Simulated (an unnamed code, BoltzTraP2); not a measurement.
# Strain and the band edges of ZrSeS

Wanted: volume and shear deformation potentials of ZrSeS, with elastic constants from the same runs. The cell was relaxed beforehand at this level; its volume lies 11.8 % under that of the starting entry.

Main program and level: unnamed code; DFT LDA, scalar-relativistic, plane waves, PAW.

## Step 1: The structure

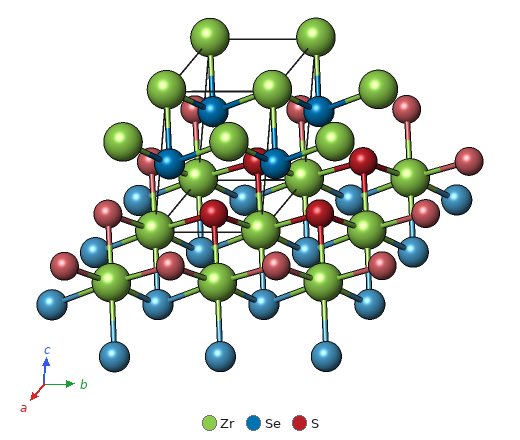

Start, viewed from a free direction; zirconium green, selenium blue, sulfur red. 2×2×1 cells are drawn. Some periodic images of atoms are drawn too.

## Step 2: Tight relaxation

The runs that follow take small differences, which need a base closer to rest than an ordinary relaxation gives.

Input file input.yaml:

```yaml
crystal:
  lattice:
    - [3.6456244234, 0.0, 0.0]
    - [-1.8228122117, 3.1572033634, 0.0]
    - [0.0, 0.0, 5.8185131098]
  atoms:
    - { symbol: Zr, position: [0.0, 0.0, 0.0133372667] }
    - { symbol: Se, position: [0.6666666667, 0.3333333333, 0.7329961188] }
    - { symbol: S, position: [0.3333333333, 0.6666666667, 0.2536666145] }
kpoints:
  mp_grid: { grid: [12, 12, 6] }
hamiltonian:
  xc: lda
scf:
  occupations: { method: fixed }
output:
  forces: true
  stress: true
  eigenvalues: true
relax:
  adjacent_minimum: "off"
  f_tol: 0.001
  max_steps: 60
  cell: { stress_tol: 0.01 }
```

Started as:

```sh
$ dft run input.yaml --threads 2 --pin off --max-ram 5120MiB --backend cpu --events-out ev --progress --plain --runs-dir out
```

Numbers of over 12 decimals in the logs are rounded to 6 here.

Log:

```text
Engine: dft, x86_64-unknown-linux-gnu
Pseudopotentials: kind: paw
Pseudopotential: Zr, paw, valence charge 12, recommended cutoff 420 eV (normal), Zr.paw
Pseudopotential: Se, paw, valence charge 16, recommended cutoff 420 eV (normal), Se.paw
Pseudopotential: S, paw, valence charge 6, recommended cutoff 420 eV (normal), S.paw
Functional definition: SPW92
  exchange = slater_x
  correlation = pw_c
[...]
F+E_penalty+E_count = -10334.65953912 eV   max|allowed force component| = 5.402e-4 eV/Å   (the final SCF, on the basis selected at the relaxed cell)
  cell:  # Å, volume = 66.9498 Å³
    - [3.645474, 0.0, 0.0]
    - [-1.822737, 3.157073, 0]
    - [0.0, 0, 5.817156]
  atoms:
    - { symbol: Zr, position: [0, 0, 0.013342] }
    - { symbol: Se, position: [0.666667, 0.333333, 0.732935] }
    - { symbol: S, position: [0.333333, 0.666667, 0.253723] }
[key lines of the parts left out:]
SCF converged after 5 iterations
Free energy (F): -10334.659539 eV
Fermi energy:    9.037294 eV
P = ⅓ Tr σ = 0.0024 GPa (0.024 kbar)
```

Elapsed: 18 s, on 2 threads of INTEL XEON PLATINUM 8581C at 2.10GHz (Emerald Rapids), shared host; peak memory 0.53 GiB.

Little changed from the start: no atom moved by 0.005 Å and no cell edge by 0.1 %.

This step gave:

- free energy: -10334.6595 eV
- pressure: 0.002419 GPa
- energy per atom: -3444.8865 eV
- volume per atom: 22.32 Å³
- VBM k: 0, 0, 0
- CBM k: 0, -0.5, -0.5
- gap on the ground-state mesh: 0.2510 eV
- direct gap on the ground-state mesh: 1.111 eV

## Step 3: Curvature at the band edges

Central differences along 13 directions give the curvature at each extremum. Two step lengths are used, which the caption names.

Input file input.yaml:

```yaml
crystal:
  lattice:
    - [3.6454735524, 0.0, 0.0]
    - [-1.8227367762, 3.1570727052, 0.0]
    - [0.0, 0.0, 5.8171555964]
  atoms:
    - { symbol: Zr, position: [0.0, 0.0, 0.013342499] }
    - { symbol: Se, position: [0.6666666667, 0.3333333333, 0.7329348132] }
    - { symbol: S, position: [0.3333333333, 0.6666666667, 0.2537226878] }
kpoints:
  mp_grid: { grid: [12, 12, 6] }
hamiltonian:
  xc: lda
scf:
  occupations: { method: gaussian, width: 0.01 }
  n_extra_bands: 9
output:
  eigenvalues: true
  eigenstates:
    kpoints:
      - [0.0, -0.5, -0.5]
      - [0.004641561, -0.502320781, -0.5]
      - [0.0, -0.49598029, -0.5]
      - [0.0, -0.5, -0.492593367]
      - [0.003282079, -0.498798676, -0.5]
      - [0.003282079, -0.504483404, -0.5]
      - [0.003282079, -0.50164104, -0.49476272]
      - [0.003282079, -0.50164104, -0.50523728]
      [... 151 more points cut here ...]
checkpoint:
  read: start.run
  write: ck
  compress: false
  write_wavefunctions: false
  write_every: 100000
```

Log:

```text
[...]
Crystal: 3 atoms, lattice volume = 66.950 Å³
Basis set: ecut = 420 eV, 1291 PW (Γ)
Bands: 26, of which v1, the nominal top of the filled ones, is band 17 counted from 1 (16 counted from 0)
Symmetry: 6 space group operations
[...]
k-points: 100 of 864 (time reversal used)
[...]
--- Band table (eV; the first three rows and the last of 100) ---
  k-point 0: bands = [... 13 lower, 5.9540, 9.0162, 9.0373, 9.0373, 10.1485, 10.1485, 10.6878, 13.4319, ... 5 higher]
  k-point 1: bands = [... 13 lower, 5.9691, 8.3976, 8.9726, 8.9726, 10.1360, 10.1360, 10.9238, 13.5770, ... 5 higher]
  k-point 2: bands = [... 13 lower, 6.0005, 7.2935, 8.8488, 8.8488, 10.1098, 10.1098, 11.1262, 13.8844, ... 5 higher]
  k-point 99: bands = [... 13 lower, 5.5341, 6.3573, 6.8896, 6.8991, 10.9788, 11.2217, 11.3343, 14.2320, ... 5 higher]
[key lines of the parts left out:]
SCF converged after 2 iterations
Free energy (F): -10334.659539 eV
Fermi energy:    9.162715 eV
```

It took 8.5 s on 2 threads; peak memory 0.53 GiB; 17 s of CPU time.

Numbers from this step:

- gap: 0.251 eV
- least direct gap at the extrema: 1.111 eV

Principal masses from central differences at 0.008 and 0.03 1/Å; none where several bands meet, where no mass tensor could be fitted or where the gap at the point is too small for a parabola. Band extrema:

| band | point | k1 | k2 | k3 | valleys in the zone | degeneracy | E - E_VBM (eV) | direct gap there (eV) | m1 (m_e) | m2 (m_e) | m3 (m_e) | DOS mass of one valley (m_e) | conductivity mass (m_e) | non-parabolicity (1/eV) |
| --- | --- | --- | --- | --- | --- | --- | --- | --- | --- | --- | --- | --- | --- | --- |
| conduction | L | 0 | -0.5 | -0.5 | 3 | 1 | 0.251 | 1.21 | 0.233 | 0.515 | 2.71 | 0.687 | 0.454 | - |
| conduction | A | 0 | 0 | -0.5 | 1 | 2 | 1.059 | 1.307 | - | - | - | - | - | - |
| valence | Γ | 0 | 0 | 0 | 1 | 2 | 0 | 1.111 | - | - | - | - | - | - |

The refined gap is 0.251 eV, within a few meV of the value on the ground-state mesh.

## Step 4: Strained cell: uniform, +0.5 %

Uniform scaling of the cell gives the volume potentials and the stiffness against it.

The cell differs from the one that the last finished run ended in (a 3.645 → 3.664 Å, b 3.645 → 3.664 Å, c 5.817 → 5.846 Å).

Input file input.yaml:

```yaml
crystal:
  lattice:
    - [3.6637009202, 0.0, 0.0]
    - [-1.8318504601, 3.1728580688, 0.0]
    - [0.0, 0.0, 5.8462413744]
  atoms:
    - { symbol: Zr, position: [0.0, 0.0, 0.013342499] }
    - { symbol: Se, position: [0.6666666667, 0.3333333333, 0.7329348132] }
    - { symbol: S, position: [0.3333333333, 0.6666666667, 0.2537226878] }
kpoints:
  mp_grid: { grid: [9, 9, 6] }
hamiltonian:
  xc: lda
scf:
  occupations: { method: gaussian, width: 0.01 }
  n_extra_bands: 7
output:
  forces: true
  stress: true
  eigenvalues: true
  eigenstates:
    kpoints: [[0.5, 0.5, 0.5], [0.0, 0.5, 0.5], [0.5, 0.0, 0.5], [0.0, 0.0, 0.0]]
  write_potential: true
  volumetric_format: npy
relax:
  adjacent_minimum: "off"
  f_tol: 0.002
  max_steps: 30
```

Log:

```text
[...]
k-point 61: bands = [... 13 lower, 5.3192, 6.1991, 6.6898, 6.6981, 10.7065, 11.0042, 11.1320, 13.9317, ... 3 higher]
--- Relaxed structure (5 steps of the walk, 4 accepted, 0 SCFs on fresh bases) ---
  F+E_penalty+E_count = -10334.65569842 eV   max|allowed force component| = 5.694e-5 eV/Å
  atoms:
    - { symbol: Zr, position: [0, 0, 0.013414] }
    - { symbol: Se, position: [0.666667, 0.333333, 0.735522] }
    - { symbol: S, position: [0.333333, 0.666667, 0.251064] }
[key lines of the parts left out:]
SCF converged after 4 iterations
Free energy (F): -10334.655698 eV
Fermi energy:    8.970978 eV
P = ⅓ Tr σ = -0.6044 GPa (-6.044 kbar)
```

Run time: 15 s. Hardware: 2 threads; peak memory 0.47 GiB; 28 s of CPU time.

Relaxation path:

| step | energy less that of the first step (eV) | largest force component (eV/Å) |
| --- | --- | --- |
| 1 | 0.0000 | 0.1724 |
| 2 | 0.0059 | 0.3855 |
| 3 | -0.0026 | 0.0287 |
| 4 | -0.0026 | 0.0108 |
| 5 | -0.0026 | 0.0001 |

Relaxation step 2 was tried and not accepted.

Forces are held to the 6 operations that the run works with; a distortion that breaks them can't arise in this run.

The atoms that moved most (Å):

| atom | dx | dy | dz | length |
| --- | --- | --- | --- | --- |
| S3 | 0.000 | 0.000 | -0.016 | 0.016 |
| Se2 | 0.000 | 0.000 | 0.015 | 0.015 |

The relaxed structure:

```xyz
3
Lattice="3.6637 0.0000 0.0000 -1.8319 3.1729 0.0000 0.0000 0.0000 5.8462" Properties=species:S:1:pos:R:3 pbc="T T T"
Zr    0.0000    0.0000    0.0784
Se    1.8319    1.0576    4.3000
S     0.0000    2.1152    1.4678
```

From the run's Fermi level; bands 1 to 17 are filled. Levels at the listed points:

| k1 | k2 | k3 | band 15 (eV) | band 16 (eV) | band 17 (eV) | band 18 (eV) | band 19 (eV) | band 20 (eV) |
| --- | --- | --- | --- | --- | --- | --- | --- | --- |
| 0.5 | 0.5 | 0.5 | -2.889 | -1.152 | -1.146 | 0.1418 | 2.668 | 2.994 |
| 0 | 0.5 | 0.5 | -2.889 | -1.152 | -1.146 | 0.1418 | 2.668 | 2.994 |
| 0.5 | 0 | 0.5 | -2.889 | -1.152 | -1.146 | 0.1418 | 2.668 | 2.994 |
| 0 | 0 | 0 | -0.203 | -0.1813 | -0.1813 | 0.9391 | 0.9391 | 1.532 |

The pressure is -0.60 GPa.

## Step 5: Strained cell: uniform, -0.5 %

The same strain reversed: the difference of the two runs gives the linear term.

The cell differs from the one that the last finished run ended in (a 3.664 → 3.627 Å, b 3.664 → 3.627 Å, c 5.846 → 5.788 Å).

input.yaml, as its differences from that of step 4:

```diff
@@ -2,5 +2,5 @@
   lattice:
-    - [3.6637009202, 0.0, 0.0]
-    - [-1.8318504601, 3.1728580688, 0.0]
-    - [0.0, 0.0, 5.8462413744]
+    - [3.6272461847, 0.0, 0.0]
+    - [-1.8136230923, 3.1412873417, 0.0]
+    - [0.0, 0.0, 5.7880698184]
   atoms:
```

Log:

```text
[...]
Crystal: 3 atoms, lattice volume = 65.951 Å³
Basis set: ecut = 420 eV, 1279 PW (Γ)
Bands: 24, of which v1, the nominal top of the filled ones, is band 17 counted from 1 (16 counted from 0)
Symmetry: 6 space group operations
[...]
k-points: 62 of 486 (time reversal used)
[...]
k-point 61: bands = [... 13 lower, 5.7520, 6.5196, 7.0950, 7.1046, 11.2529, 11.4410, 11.5396, 14.5379, ... 3 higher]
--- Relaxed structure (5 steps of the walk, 4 accepted, 0 SCFs on fresh bases) ---
  F+E_penalty+E_count = -10334.65522919 eV   max|allowed force component| = 7.311e-5 eV/Å
  atoms:
    - { symbol: Zr, position: [0, 0, 0.013234] }
    - { symbol: Se, position: [0.666667, 0.333333, 0.730452] }
    - { symbol: S, position: [0.333333, 0.666667, 0.256314] }
[key lines of the parts left out:]
SCF converged after 4 iterations
Free energy (F): -10334.655229 eV
Fermi energy:    9.402350 eV
P = ⅓ Tr σ = 0.7188 GPa (7.188 kbar)
```

The job ended after 14 s (2 threads; peak memory 0.49 GiB).

The steps of the relaxation:

| step | energy less that of the first step (eV) | largest force component (eV/Å) |
| --- | --- | --- |
| 1 | 0.0000 | 0.1747 |
| 2 | 0.0039 | 0.3357 |
| 3 | -0.0025 | 0.0219 |
| 4 | -0.0025 | 0.0086 |
| 5 | -0.0025 | 0.0001 |

Relaxation step 2 was tried and not accepted.

The run keeps the 6 symmetry operations that it works with, so distortions that break them were not tested.

The atoms that moved most (Å):

| atom | dx | dy | dz | length |
| --- | --- | --- | --- | --- |
| S3 | 0.000 | 0.000 | 0.015 | 0.015 |
| Se2 | 0.000 | 0.000 | -0.014 | 0.014 |

Final coordinates:

```xyz
3
Lattice="3.6272 0.0000 0.0000 -1.8136 3.1413 0.0000 0.0000 0.0000 5.7881" Properties=species:S:1:pos:R:3 pbc="T T T"
Zr    0.0000    0.0000    0.0766
Se    1.8136    1.0471    4.2279
S     0.0000    2.0942    1.4836
```

From the run's Fermi level; bands 1 to 17 are filled. Levels at the listed points:

| k1 | k2 | k3 | band 15 (eV) | band 16 (eV) | band 17 (eV) | band 18 (eV) | band 19 (eV) | band 20 (eV) |
| --- | --- | --- | --- | --- | --- | --- | --- | --- |
| 0.5 | 0.5 | 0.5 | -2.956 | -1.107 | -1.065 | 0.0635 | 2.802 | 3.165 |
| 0 | 0.5 | 0.5 | -2.956 | -1.107 | -1.065 | 0.0635 | 2.802 | 3.165 |
| 0.5 | 0 | 0.5 | -2.956 | -1.107 | -1.065 | 0.0635 | 2.802 | 3.165 |
| 0 | 0 | 0 | -0.1304 | -0.1109 | -0.1109 | 0.9864 | 0.9864 | 1.472 |

The pressure is 0.72 GPa.

From the first step to the last the energy fell by 0.003 eV, and the largest move was 0.015 Å (S3).

## Step 6: Strained cell: along x, +0.5 %

A stretch along x gives the potentials and stresses for that axis.

The cell differs from the one that the last finished run ended in (a 3.627 → 3.664 Å, b 3.627 → 3.650 Å, c 5.788 → 5.817 Å).

input.yaml, as its differences from that of step 5:

```diff
@@ -2,5 +2,5 @@
   lattice:
-    - [3.6272461847, 0.0, 0.0]
-    - [-1.8136230923, 3.1412873417, 0.0]
-    - [0.0, 0.0, 5.7880698184]
+    - [3.6637009202, 0.0, 0.0]
+    - [-1.8318504601, 3.1570727052, 0.0]
+    - [0.0, 0.0, 5.8171555964]
   atoms:
```

Log:

```text
[...]
Crystal: 3 atoms, lattice volume = 67.285 Å³
Basis set: ecut = 420 eV, 1311 PW (Γ)
Bands: 24, of which v1, the nominal top of the filled ones, is band 17 counted from 1 (16 counted from 0)
Symmetry: 2 space group operations
[...]
k-points: 140 of 486 (time reversal used)
[...]
k-point 139: bands = [... 13 lower, 6.0507, 6.7236, 6.7831, 7.5292, 10.4848, 10.7900, 11.9866, 13.3514, ... 3 higher]
--- Relaxed structure (5 steps of the walk, 4 accepted, 0 SCFs on fresh bases) ---
  F+E_penalty+E_count = -10334.65696436 eV   max|allowed force component| = 7.337e-5 eV/Å
  atoms:
    - { symbol: Zr, position: [-0.000100966, -0.000201933, 0.013390] }
    - { symbol: Se, position: [0.666306, 0.332612, 0.733670] }
    - { symbol: S, position: [0.333795, 0.667590, 0.252940] }
[key lines of the parts left out:]
SCF converged after 3 iterations
Free energy (F): -10334.656964 eV
Fermi energy:    9.120690 eV
P = ⅓ Tr σ = -0.2406 GPa (-2.406 kbar)
```

Wall time 31 s (2 threads); peak memory 0.6 GiB.

Relaxation path:

| step | energy less that of the first step (eV) | largest force component (eV/Å) |
| --- | --- | --- |
| 1 | 0.0000 | 0.0510 |
| 2 | 0.0004 | 0.1053 |
| 3 | -0.0003 | 0.0079 |
| 4 | -0.0003 | 0.0027 |
| 5 | -0.0003 | 0.0001 |

Relaxation step 2 was tried and not accepted.

Forces are held to the 2 operations that the run works with; a distortion that breaks them can't arise in this run.

Final coordinates:

```cif
data_structure
_symmetry_space_group_name_H-M 'P 1'
_symmetry_Int_Tables_number 1
_cell_length_a 3.6637
_cell_length_b 3.6500
_cell_length_c 5.8172
_cell_angle_alpha 90.000
_cell_angle_beta 90.000
_cell_angle_gamma 120.124
_cell_volume 67.28
loop_
_atom_site_label
_atom_site_type_symbol
_atom_site_fract_x
_atom_site_fract_y
_atom_site_fract_z
_atom_site_occupancy
Zr1 Zr 0.99990 0.99980 0.01339 1
Se2 Se 0.66631 0.33261 0.73367 1
S3 S 0.33379 0.66759 0.25294 1
```

From the run's Fermi level; bands 1 to 17 are filled. Levels at the listed points:

| k1 | k2 | k3 | band 15 (eV) | band 16 (eV) | band 17 (eV) | band 18 (eV) | band 19 (eV) | band 20 (eV) |
| --- | --- | --- | --- | --- | --- | --- | --- | --- |
| 0.5 | 0.5 | 0.5 | -2.907 | -1.139 | -1.117 | 0.112 | 2.689 | 3.029 |
| 0 | 0.5 | 0.5 | -2.907 | -1.154 | -1.131 | 0.1291 | 2.703 | 3.039 |
| 0.5 | 0 | 0.5 | -2.907 | -1.139 | -1.117 | 0.112 | 2.689 | 3.029 |
| 0 | 0 | 0 | -0.1851 | -0.1737 | -0.1535 | 0.9267 | 0.9641 | 1.515 |

## Step 7: Strained cell: along x, -0.5 %

The same strain reversed: the difference of the two runs gives the linear term.

The cell differs from the one that the last finished run ended in (a 3.664 → 3.627 Å, b 3.650 → 3.641 Å, γ 120.1 → 119.9°).

input.yaml, as its differences from that of step 6:

```diff
@@ -2,4 +2,4 @@
   lattice:
-    - [3.6637009202, 0.0, 0.0]
-    - [-1.8318504601, 3.1570727052, 0.0]
+    - [3.6272461847, 0.0, 0.0]
+    - [-1.8136230923, 3.1570727052, 0.0]
     - [0.0, 0.0, 5.8171555964]
```

Log:

```text
[...]
Crystal: 3 atoms, lattice volume = 66.615 Å³
Basis set: ecut = 420 eV, 1283 PW (Γ)
Bands: 24, of which v1, the nominal top of the filled ones, is band 17 counted from 1 (16 counted from 0)
Symmetry: 2 space group operations
[...]
k-points: 140 of 486 (time reversal used)
[...]
k-point 139: bands = [... 13 lower, 6.1809, 6.8677, 6.9153, 7.6459, 10.6181, 10.9085, 12.2666, 13.4988, ... 3 higher]
--- Relaxed structure (4 steps of the walk, 3 accepted, 0 SCFs on fresh bases) ---
  F+E_penalty+E_count = -10334.65674253 eV   max|allowed force component| = 1.290e-3 eV/Å
  atoms:
    - { symbol: Zr, position: [5.4823626136906436e-5, 0.000109647, 0.013262] }
    - { symbol: Se, position: [0.667059, 0.334119, 0.732290] }
    - { symbol: S, position: [0.332886, 0.665771, 0.254448] }
[key lines of the parts left out:]
SCF converged after 4 iterations
Free energy (F): -10334.656743 eV
Fermi energy:    9.256537 eV
P = ⅓ Tr σ = 0.3106 GPa (3.106 kbar)
```

Elapsed: 26 s, on 2 threads; peak memory 0.6 GiB.

The steps of the relaxation:

| step | energy less that of the first step (eV) | largest force component (eV/Å) |
| --- | --- | --- |
| 1 | 0.0000 | 0.0499 |
| 2 | 0.0002 | 0.0891 |
| 3 | -0.0002 | 0.0074 |
| 4 | -0.0002 | 0.0013 |

Relaxation step 2 was tried and not accepted.

The run keeps the 2 symmetry operations that it works with, so distortions that break them were not tested.

Final coordinates:

```xyz
3
Lattice="3.6272 0.0000 0.0000 -1.8136 3.1571 0.0000 0.0000 0.0000 5.8172" Properties=species:S:1:pos:R:3 pbc="T T T"
Zr    0.0000    0.0003    0.0771
Se    1.8136    1.0548    4.2598
S     0.0000    2.1019    1.4802
```

From the run's Fermi level; bands 1 to 17 are filled. Levels at the listed points:

| k1 | k2 | k3 | band 15 (eV) | band 16 (eV) | band 17 (eV) | band 18 (eV) | band 19 (eV) | band 20 (eV) |
| --- | --- | --- | --- | --- | --- | --- | --- | --- |
| 0.5 | 0.5 | 0.5 | -2.944 | -1.129 | -1.103 | 0.0861 | 2.767 | 3.126 |
| 0 | 0.5 | 0.5 | -2.945 | -1.136 | -1.064 | 0.069 | 2.758 | 3.111 |
| 0.5 | 0 | 0.5 | -2.944 | -1.129 | -1.103 | 0.0861 | 2.767 | 3.126 |
| 0 | 0 | 0 | -0.1693 | -0.1473 | -0.1143 | 0.9524 | 0.9914 | 1.482 |

First to last step the energy falls by 0.000 eV; the largest move, 0.005 Å, is that of S3.

(Part 1 of 2 ends here.)

[Launcher and loader lines and one remark on files are left out of these logs.]

[Logs are printed without paths, hosts, clocks, repeated set-up lines and the standing remarks that a program may print on its own settings, such as how far it seeks lower states.]

[Hosts, paths, dates, database ids (printed as entryN), source tags and the programs' standing remarks are cut or masked in the printed files.]
